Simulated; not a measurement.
# NaC (quartet): one geometry, many settings

What do other methods and options give for NaC (quartet) at this geometry, and how long do they take?

Program: an electronic-structure code, Gaussian basis. Level of theory: the settings change from run to run. These are calculated values, not measurements.

30 further runs of the same task are left out: 13 for a known fault of the program, 4 that didn't finish, 13 set aside as unsound or not needed.

## (1) The system

The geometry is a PBE0/def2-TZVP stationary point (not a proven minimum) of the parent state, kept for this charge and spin.

2 atoms, charge 0, spin multiplicity 4.

Atoms are counted from 1 here; the program's logs count them from 0.

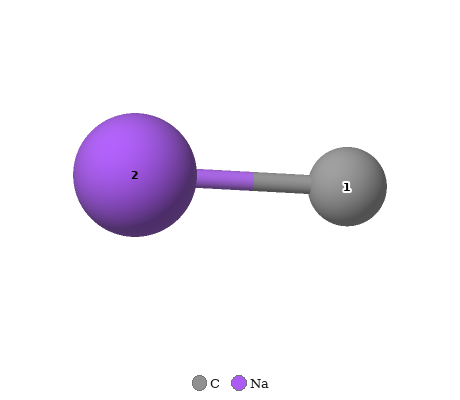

The structure; carbon grey, sodium purple; atoms are numbered from 1 in the order of the file.

## (2) CASCI(5,6)/6-31G

Contents of in.yaml:

```yaml
crystal:
  periodic: [false, false, false]
  atoms:
    - {symbol: C, position_ang: [0.000000, 0.000000, 0.000000]}
    - {symbol: Na, position_ang: [0.000000, 0.000000, 2.280800]}
basis:
  gaussian: {orbitals: 6-31G}
magnetization: {spin_polarized: false, initial_magnetization: 3}
correlation: {active_space: {window: {electrons: 5, orbitals: 6}, fixed_orbitals: true}}
accuracy: high
output: {forces: true}
```

Command:

```bash
$ dft run in.yaml --threads 1 --pin off --events-out ev --progress --plain --max-ram 2393MiB
```

Output:

```text
Functional definition: HF
  name "HF"
  cite "Fock, Z. Phys. 61, 126 (1930) doi:10.1007/BF01340294"
  parent pbe
  exchange = exact_x
  correlation = 0
446 factors; integrals over basis functions are off by at most 3.3e-9 eV
mean field evaluation 1: about -5429.9074 eV, gradient 6.9e0 eV
mean field evaluation 2: about -5429.9289 eV, gradient 7.0e0 eV
mean field evaluation 4: about -5427.9529 eV, gradient 1.2e1 eV
mean field evaluation 8: about -5426.3233 eV, gradient 1.5e1 eV
mean field evaluation 16: about -5430.3088 eV, gradient 7.0e-3 eV
mean field -5430.30877029 eV, -199.5601665126 hartree, gradient 1.4e-8 eV, S^2 3.750000; 0 other end points of the search recorded, 0 dependent functions left out
reference -5430.30877029 eV, -199.5601665126 hartree; 10, 7 occupied and 12, 15 virtual orbitals, 446 factors
state -5430.34069119 eV, -199.5613395841 hartree
the calculation of the forces begins
WARN: the results are in doubt because the space or a class takes a part of the degenerate orbitals at 1.5798 eV
Total energy: -5430.34069119 eV, -199.5613395841 hartree
Atom 0 at     0.000000     0.000000     0.000000 Å, force     0.000000     0.000000     0.258051 eV/Å
Atom 1 at     0.000000     0.000000     2.280800 Å, force    -0.000000    -0.000000    -0.258051 eV/Å
Dipole moment:     0.000000     0.000000     1.679308 e Å
In doubt: the space or a class takes a part of the degenerate orbitals at 1.5798 eV
```

It took 0.39 s on 1 thread of Arm Neoverse V1, shared host.

From the report: 28 determinants; active occupations 2.00, 1.00, 1.00, 1.00, 0.00, 0.00. The program marks this result as in doubt; its last lines say why.

## (3) CCSD on UHF/pcseg-2

Contents of in.yaml:

```yaml
crystal:
  periodic: [false, false, false]
  atoms:
    - {symbol: C, position_ang: [0.000000, 0.000000, 0.000000]}
    - {symbol: Na, position_ang: [0.000000, 0.000000, 2.280800]}
basis:
  gaussian: {orbitals: pcseg-2, fitting: {mean_field: def2-universal-jkfit}}
magnetization: {spin_polarized: true, initial_magnetization: 3}
correlation: {method: ccsd, electrons: valence, diis_vectors: 12}
output: {forces: true}
```

Same command.

Output:

```text
Functional definition: HF
  name "HF"
  cite "Fock, Z. Phys. 61, 126 (1930) doi:10.1007/BF01340294"
  parent pbe
  exchange = exact_x
  correlation = 0
187 factors; integrals over basis functions are off by at most 4.6e-1 eV
mean field evaluation 1: about -5430.2143 eV, gradient 1.0e1 eV
mean field evaluation 2: about -5430.8886 eV, gradient 2.7e0 eV
mean field evaluation 4: about -5430.9527 eV, gradient 3.5e-1 eV
mean field evaluation 8: about -5430.2143 eV, gradient 1.0e1 eV
mean field evaluation 16: about -5429.0326 eV, gradient 4.6e-1 eV
mean field evaluation 32: about -5427.2979 eV, gradient 1.5e-1 eV
mean field evaluation 64: about -5426.6909 eV, gradient 7.2e-4 eV
mean field -5430.95704455 eV, -199.5839901522 hartree, gradient 1.2e-6 eV, S^2 3.755829; 1 other end points of the search recorded, 0 dependent functions left out
determinant -5430.95704455 eV, -199.5839901522 hartree, with singles and doubles -5434.34566137 eV, -199.7085195235 hartree
determinant -5429.04243450 eV, -199.5136295307 hartree, with singles and doubles -5431.95767335 eV, -199.6207625826 hartree
2 core orbitals not correlated: weight in the atoms' cores, before any rotation towards them, 1.000 or more for the frozen orbitals, at most 0.000 for the correlated occupied ones
reference -5430.95704455 eV, -199.5839901522 hartree; 8, 5 occupied and 39, 42 virtual orbitals, 187 factors
second order -2.89142137 eV of doubles, -0.00000000 eV of singles
cycle   1  -3.33753946 eV  change   -3.1e-1 eV  update   2.0e-2
cycle   2  -3.34562963 eV  change   -8.1e-3 eV  update   5.8e-3
cycle   3  -3.34783318 eV  change   -2.2e-3 eV  update   3.3e-3
cycle   4  -3.34878626 eV  change   -9.5e-4 eV  update   1.3e-3
cycle   5  -3.34911634 eV  change   -3.3e-4 eV  update   4.9e-4
cycle   6  -3.34927244 eV  change   -1.6e-4 eV  update   1.9e-4
cycle   7  -3.34933918 eV  change   -6.7e-5 eV  update   7.3e-5
cycle   8  -3.34935903 eV  change   -2.0e-5 eV  update   2.2e-5
cycle   9  -3.34935830 eV  change    7.3e-7 eV  update   8.8e-6
cycle  10  -3.34935513 eV  change    3.2e-6 eV  update   4.0e-6
cycle  11  -3.34935483 eV  change    3.0e-7 eV  update   2.0e-6
cycle  12  -3.34935485 eV  change   -1.6e-8 eV  update   9.1e-7
the calculation of the forces begins
Total energy: -5434.30639939 eV, -199.7070766725 hartree
Atom 0 at     0.000000     0.000000     0.000000 Å, force    -0.000000    -0.000000     0.170468 eV/Å
Atom 1 at     0.000000     0.000000     2.280800 Å, force     0.000000     0.000000    -0.170468 eV/Å
Dipole moment:    -0.000000    -0.000000     1.772222 e Å
```

It took 3.3 s on 1 thread of Arm Neoverse V1, shared host.

From the report: ⟨S²⟩ of the determinant 3.756 (pure quartet: 3.75); correlation -3.3494 eV; T1 0.013; largest double amplitude 0.04.

## (4) CCSD(T) on UHF/aug-cc-pVDZ

Contents of in.yaml:

```yaml
crystal:
  periodic: [false, false, false]
  atoms:
    - {symbol: C, position_ang: [0.000000, 0.000000, 0.000000]}
    - {symbol: Na, position_ang: [0.000000, 0.000000, 2.280800]}
basis:
  gaussian: {orbitals: aug-cc-pVDZ}
magnetization: {spin_polarized: true, initial_magnetization: 3}
correlation: {method: ccsd_t, electrons: valence}
scf: {lower_state_search: off}
```

Launched as before.

Output:

```text
Functional definition: HF
  name "HF"
  cite "Fock, Z. Phys. 61, 126 (1930) doi:10.1007/BF01340294"
  parent pbe
  exchange = exact_x
  correlation = 0
these checks for a lower state are left out or cut short: stability, starts, cluster_reference, orbital_swaps, neighbouring_geometries, increment
493 factors; integrals over basis functions are off by at most 4.6e-4 eV
mean field evaluation 1: about -5430.2847 eV, gradient 1.0e1 eV
mean field evaluation 2: about -5430.2888 eV, gradient 1.0e1 eV
mean field evaluation 4: about -5431.0341 eV, gradient 7.7e-1 eV
mean field evaluation 8: about -5431.0476 eV, gradient 7.7e-3 eV
mean field -5431.04758419 eV, -199.5873174228 hartree, gradient 5.1e-6 eV, S^2 3.755519; 0 other end points of the search recorded, 0 dependent functions left out
2 core orbitals not correlated: weight in the atoms' cores, before any rotation towards them, 1.000 or more for the frozen orbitals, at most 0.000 for the correlated occupied ones
reference -5431.04758419 eV, -199.5873174228 hartree; 8, 5 occupied and 40, 43 virtual orbitals, 493 factors
second order -2.16993963 eV of doubles, -0.00000000 eV of singles
cycle   1  -2.53317869 eV  change   -3.6e-1 eV  update   5.0e-2
cycle   2  -2.65274838 eV  change   -1.2e-1 eV  update   2.1e-2
cycle   3  -2.67245978 eV  change   -2.0e-2 eV  update   1.1e-2
cycle   4  -2.67344634 eV  change   -9.9e-4 eV  update   5.0e-3
cycle   5  -2.67276382 eV  change    6.8e-4 eV  update   1.9e-3
cycle   6  -2.67307248 eV  change   -3.1e-4 eV  update   8.5e-4
cycle   7  -2.67320028 eV  change   -1.3e-4 eV  update   3.5e-4
cycle   8  -2.67321128 eV  change   -1.1e-5 eV  update   1.8e-4
cycle   9  -2.67319001 eV  change    2.1e-5 eV  update   8.5e-5
cycle  10  -2.67316711 eV  change    2.3e-5 eV  update   3.1e-5
cycle  11  -2.67316405 eV  change    3.1e-6 eV  update   1.2e-5
perturbative correction -0.07379073 eV, -0.0027117593 hartree
Total energy: -5433.79453897 eV, -199.6882661489 hartree
Checks for a lower state left out: stability, starts, cluster_reference, orbital_swaps, neighbouring_geometries, increment
```

Run time: 1.5 s. Hardware: 1 thread of Arm Neoverse V1, shared host.

From the report: ⟨S²⟩ of the determinant 3.756 (pure quartet: 3.75); correlation -2.7470 eV; T1 0.014; largest double amplitude 0.03.

## (5) HF/6-31G*

Contents of in.yaml:

```yaml
crystal:
  periodic: [false, false, false]
  atoms:
    - {symbol: C, position_ang: [0.000000, 0.000000, 0.000000]}
    - {symbol: Na, position_ang: [0.000000, 0.000000, 2.280800]}
basis:
  gaussian: {orbitals: "6-31G*", point_charges: [{charge: -1.00, position_ang: [3.310, 0.669, -0.904]}]}
magnetization: {spin_polarized: true, initial_magnetization: 3}
hamiltonian: {xc: hf}
accuracy: high
output: {forces: true, orbitals: {seedname: orbitals}}
```

The command is unchanged.

Output:

```text
Functional definition: HF
  name "HF"
  cite "Fock, Z. Phys. 61, 126 (1930) doi:10.1007/BF01340294"
  parent pbe
  exchange = exact_x
  correlation = 0
576 factors; integrals over basis functions are off by at most 2.8e-9 eV
mean field evaluation 1: about -5429.0786 eV, gradient 9.3e0 eV
mean field evaluation 2: about -5429.0902 eV, gradient 9.3e0 eV
mean field evaluation 4: about -5429.7662 eV, gradient 9.9e-1 eV
mean field evaluation 8: about -5429.8024 eV, gradient 4.3e-2 eV
mean field evaluation 16: about -5429.8025 eV, gradient 1.4e-8 eV
mean field evaluation 32: about -5429.4228 eV, gradient 1.5e0 eV
mean field evaluation 64: about -5429.6719 eV, gradient 6.4e-1 eV
mean field evaluation 96: about -5429.3693 eV, gradient 4.3e-1 eV
mean field evaluation 128: about -5429.5449 eV, gradient 4.1e-1 eV
mean field evaluation 160: about -5429.8025 eV, gradient 2.3e-3 eV
mean field -5429.80253931 eV, -199.5415628675 hartree, gradient 1.8e-8 eV, S^2 3.755314; 3 other end points of the search recorded, 0 dependent functions left out
the calculation of the forces begins
reference -5429.80253931 eV, -199.5415628675 hartree; 10, 7 occupied and 24, 27 virtual orbitals, 576 factors
Total energy: -5429.80253931 eV, -199.5415628675 hartree
Atom 0 at     0.000000     0.000000     0.000000 Å, force    -0.540415    -0.109226     0.391053 eV/Å
Atom 1 at     0.000000     0.000000     2.280800 Å, force     0.249400     0.050407    -0.483426 eV/Å
Dipole moment:     0.287018     0.058011     1.394525 e Å
```

Wall time 0.72 s (1 thread of Arm Neoverse V1, shared host).

From the report: ⟨S²⟩ of the determinant 3.755 (pure quartet: 3.75).

## (6) BCCD(T) on UHF/6-31++G**

Contents of in.yaml:

```yaml
crystal:
  periodic: [false, false, false]
  atoms:
    - {symbol: C, position_ang: [0.000000, 0.000000, 0.000000]}
    - {symbol: Na, position_ang: [0.000000, 0.000000, 2.280800]}
basis:
  gaussian: {orbitals: "6-31++G**"}
magnetization: {spin_polarized: true, initial_magnetization: 3}
correlation: {method: bccd_t, electrons: all}
```

Same command.

Output:

```text
Functional definition: HF
  name "HF"
  cite "Fock, Z. Phys. 61, 126 (1930) doi:10.1007/BF01340294"
  parent pbe
  exchange = exact_x
  correlation = 0
358 factors; integrals over basis functions are off by at most 5.1e-4 eV
mean field evaluation 1: about -5429.8369 eV, gradient 1.1e1 eV
mean field evaluation 2: about -5429.8459 eV, gradient 1.1e1 eV
mean field evaluation 4: about -5430.6125 eV, gradient 8.6e-1 eV
mean field evaluation 8: about -5430.6297 eV, gradient 6.6e-4 eV
mean field evaluation 16: about -5430.6196 eV, gradient 1.2e-1 eV
mean field evaluation 32: about -5428.0136 eV, gradient 3.2e0 eV
mean field evaluation 64: about -5425.7362 eV, gradient 3.2e-1 eV
mean field -5430.62972313 eV, -199.5719613121 hartree, gradient 3.5e-6 eV, S^2 3.755683; 1 other end points of the search recorded, 0 dependent functions left out
determinant -5430.62972313 eV, -199.5719613121 hartree, with singles and doubles -5433.14355932 eV, -199.6643430881 hartree
determinant -5428.72719291 eV, -199.5020446161 hartree, with singles and doubles -5430.92721928 eV, -199.5828940939 hartree
reference -5430.62972313 eV, -199.5719613121 hartree; 10, 7 occupied and 32, 35 virtual orbitals, 358 factors
second order -2.12735367 eV of doubles, -0.00000000 eV of singles
cycle   1  -2.52621730 eV  change   -2.5e-1 eV  update   2.1e-2
cycle   2  -2.53976168 eV  change   -1.4e-2 eV  update   7.4e-3
cycle   3  -2.54353996 eV  change   -3.8e-3 eV  update   4.4e-3
cycle   4  -2.54449749 eV  change   -9.6e-4 eV  update   1.9e-3
cycle   5  -2.54456128 eV  change   -6.4e-5 eV  update   7.1e-4
cycle   6  -2.54463846 eV  change   -7.7e-5 eV  update   3.1e-4
cycle   7  -2.54465086 eV  change   -1.2e-5 eV  update   1.2e-4
cycle   8  -2.54465139 eV  change   -5.3e-7 eV  update   4.5e-5
cycle   9  -2.54464694 eV  change    4.4e-6 eV  update   2.2e-5
cycle  10  -2.54464380 eV  change    3.1e-6 eV  update   9.7e-6
perturbative correction -0.06972633 eV, -0.0025623955 hartree
Total energy: -5433.24409327 eV, -199.6680376425 hartree
```

It took 1.9 s on 1 thread of Arm Neoverse V1, shared host.

From the report: ⟨S²⟩ of the determinant 3.756 (pure quartet: 3.75); correlation -2.6144 eV; largest double amplitude 0.03.

## (7) CCSDT on UHF/def2-SVP

Contents of in.yaml:

```yaml
crystal:
  periodic: [false, false, false]
  atoms:
    - {symbol: C, position_ang: [0.000000, 0.000000, 0.000000]}
    - {symbol: Na, position_ang: [0.000000, 0.000000, 2.280800]}
basis:
  gaussian: {orbitals: def2-SVP}
magnetization: {spin_polarized: true, initial_magnetization: 3}
correlation: {method: ccsdt, electrons: outside_noble_gas, diis_vectors: 4}
output: {forces: true}
```

Same command.

Output:

```text
Functional definition: HF
  name "HF"
  cite "Fock, Z. Phys. 61, 126 (1930) doi:10.1007/BF01340294"
  parent pbe
  exchange = exact_x
  correlation = 0
456 factors; integrals over basis functions are off by at most 2.3e-7 eV
mean field evaluation 1: about -5427.6484 eV, gradient 8.9e0 eV
mean field evaluation 2: about -5427.6793 eV, gradient 8.7e0 eV
mean field evaluation 4: about -5428.3182 eV, gradient 8.0e-1 eV
mean field evaluation 8: about -5428.3397 eV, gradient 6.9e-4 eV
mean field evaluation 16: about -5428.3014 eV, gradient 7.9e-1 eV
mean field evaluation 32: about -5426.3470 eV, gradient 6.3e-3 eV
mean field evaluation 64: about -5426.3392 eV, gradient 4.0e-1 eV
mean field -5428.33975438 eV, -199.4878065126 hartree, gradient 9.7e-6 eV, S^2 3.756801; 1 other end points of the search recorded, 0 dependent functions left out
determinant -5428.33975438 eV, -199.4878065126 hartree, with singles and doubles -5430.53357979 eV, -199.5684281094 hartree
determinant -5426.34698399 eV, -199.4145735514 hartree, with singles and doubles -5428.28937921 eV, -199.4859552594 hartree
6 core orbitals not correlated: weight in the atoms' cores, before any rotation towards them, 1.000 or more for the frozen orbitals, at most 0.000 for the correlated occupied ones
reference -5428.33975438 eV, -199.4878065126 hartree; 4, 1 occupied and 19, 22 virtual orbitals, 456 factors
second order -1.81869756 eV of doubles, -0.00000000 eV of singles
cycle   1  -2.11526602 eV  change   -3.0e-1 eV  update   4.8e-2
cycle   2  -2.23777796 eV  change   -1.2e-1 eV  update   2.5e-2
cycle   3  -2.28980560 eV  change   -5.2e-2 eV  update   1.8e-2
cycle   4  -2.29595434 eV  change   -6.1e-3 eV  update   8.5e-3
cycle   5  -2.29416998 eV  change    1.8e-3 eV  update   4.9e-3
cycle   6  -2.29234582 eV  change    1.8e-3 eV  update   2.0e-3
cycle   7  -2.29224513 eV  change    1.0e-4 eV  update   1.1e-3
cycle   8  -2.29268584 eV  change   -4.4e-4 eV  update   6.7e-4
cycle   9  -2.29308265 eV  change   -4.0e-4 eV  update   3.2e-4
cycle  10  -2.29326560 eV  change   -1.8e-4 eV  update   1.9e-4
cycle  11  -2.29330357 eV  change   -3.8e-5 eV  update   1.1e-4
cycle  12  -2.29333039 eV  change   -2.7e-5 eV  update   6.2e-5
cycle  13  -2.29335161 eV  change   -2.1e-5 eV  update   3.8e-5
cycle  14  -2.29336080 eV  change   -9.2e-6 eV  update   2.6e-5
cycle  15  -2.29336979 eV  change   -9.0e-6 eV  update   1.4e-5
cycle  16  -2.29337152 eV  change   -1.7e-6 eV  update   8.1e-6
cycle  17  -2.29337140 eV  change    1.2e-7 eV  update   5.1e-6
cycle  18  -2.29337058 eV  change    8.2e-7 eV  update   4.3e-6
cycle  19  -2.29337053 eV  change    5.5e-8 eV  update   2.3e-6
cycle  20  -2.29337034 eV  change    1.9e-7 eV  update   1.6e-6
cycle  21  -2.29337057 eV  change   -2.4e-7 eV  update   1.2e-6
cycle  22  -2.29337071 eV  change   -1.4e-7 eV  update   6.0e-7
the calculation of the forces begins
mean field evaluation 96: about -5428.3398 eV, gradient 9.7e-6 eV
Total energy: -5430.63312509 eV, -199.5720863317 hartree
Atom 0 at     0.000000     0.000000     0.000000 Å, force    -0.000000     0.000000     0.141177 eV/Å
Atom 1 at     0.000000     0.000000     2.280800 Å, force    -0.000000     0.000000    -0.141177 eV/Å
Dipole moment:     0.000000     0.000000     1.669462 e Å
```

Wall time 3.9 s (1 thread of Arm Neoverse V1, shared host).

From the report: ⟨S²⟩ of the determinant 3.757 (pure quartet: 3.75); correlation -2.2934 eV; T1 0.027; largest double amplitude 0.03.

## (8) HF/def2-SVP

Changes to in.yaml since step 7:

```diff
@@ -8,3 +8,5 @@
 magnetization: {spin_polarized: true, initial_magnetization: 3}
-correlation: {method: ccsdt, electrons: outside_noble_gas, diis_vectors: 4}
-output: {forces: true}
+hamiltonian: {xc: hf}
+accuracy: high
+scf: {lower_state_search: light}
+output: {orbitals: {seedname: orbitals}}
```

The command is unchanged.

Output:

```text
Functional definition: HF
  name "HF"
  cite "Fock, Z. Phys. 61, 126 (1930) doi:10.1007/BF01340294"
  parent pbe
  exchange = exact_x
  correlation = 0
511 factors; integrals over basis functions are off by at most 3.7e-9 eV
mean field evaluation 1: about -5427.6614 eV, gradient 8.8e0 eV
mean field evaluation 2: about -5427.6723 eV, gradient 8.8e0 eV
mean field evaluation 4: about -5428.3230 eV, gradient 8.0e-1 eV
mean field evaluation 8: about -5428.3398 eV, gradient 7.9e-4 eV
mean field -5428.33975440 eV, -199.4878065132 hartree, gradient 2.7e-8 eV, S^2 3.756801; 0 other end points of the search recorded, 0 dependent functions left out
reference -5428.33975440 eV, -199.4878065132 hartree; 10, 7 occupied and 19, 22 virtual orbitals, 511 factors
Total energy: -5428.33975440 eV, -199.4878065132 hartree
```

Wall time 0.18 s (1 thread of Arm Neoverse V1, shared host).

From the report: ⟨S²⟩ of the determinant 3.757 (pure quartet: 3.75).

## (9) MRCISD+Q(5,7)/def2-SVP

Contents of in.yaml:

```yaml
crystal:
  periodic: [false, false, false]
  atoms:
    - {symbol: C, position_ang: [0.000000, 0.000000, 0.000000]}
    - {symbol: Na, position_ang: [0.000000, 0.000000, 2.280800]}
basis:
  gaussian: {orbitals: def2-SVP}
magnetization: {spin_polarized: false, initial_magnetization: 3}
correlation: {method: fic_mrcisd_q, electrons: outside_noble_gas, active_space: {window: {electrons: 5, orbitals: 7}}}
```

Same command.

Output:

```text
Functional definition: HF
  name "HF"
  cite "Fock, Z. Phys. 61, 126 (1930) doi:10.1007/BF01340294"
  parent pbe
  exchange = exact_x
  correlation = 0
279 factors; integrals over basis functions are off by at most 5.3e-4 eV
mean field evaluation 1: about -5427.8866 eV, gradient 7.4e0 eV
mean field evaluation 2: about -5427.9043 eV, gradient 7.5e0 eV
mean field evaluation 4: about -5427.7988 eV, gradient 3.3e0 eV
mean field evaluation 8: about -5428.2779 eV, gradient 8.6e-1 eV
mean field evaluation 16: about -5428.2918 eV, gradient 2.5e-6 eV
mean field -5428.29183302 eV, -199.4860454352 hartree, gradient 1.4e-6 eV, S^2 3.750000; 0 other end points of the search recorded, 0 dependent functions left out
reference -5428.29183302 eV, -199.4860454352 hartree; 10, 7 occupied and 19, 22 virtual orbitals, 279 factors
state -5429.16018574 eV, -199.5179568092 hartree
contracted CI cycle   1: correlation 0.00000000 eV, 0.0000000000 hartree, residual 9.88e0 eV
contracted CI cycle   2: correlation -1.37559788 eV, -0.0505522896 hartree, residual 1.83e0 eV
contracted CI cycle   3: correlation -1.42106387 eV, -0.0522231341 hartree, residual 4.18e-1 eV
contracted CI cycle   4: correlation -1.42446562 eV, -0.0523481460 hartree, residual 1.38e-1 eV
contracted CI cycle   5: correlation -1.42484556 eV, -0.0523621085 hartree, residual 4.47e-2 eV
contracted CI cycle   6: correlation -1.42488031 eV, -0.0523633856 hartree, residual 1.13e-2 eV
contracted CI cycle   7: correlation -1.42488242 eV, -0.0523634633 hartree, residual 2.70e-3 eV
contracted CI cycle   8: correlation -1.42488254 eV, -0.0523634677 hartree, residual 6.69e-4 eV
state -5429.16018574 eV, -199.5179568092 hartree; corrected -5430.62401319 eV, -199.5717514755 hartree
Total energy: -5430.62401319 eV, -199.5717514755 hartree
```

It took 1.5 s on 1 thread of Arm Neoverse V1, shared host.

From the report: 68 determinants; active occupations 1.97, 1.00, 0.99, 0.99, 0.02, 0.01, 0.01.

(Part 1 of 2 ends here.)
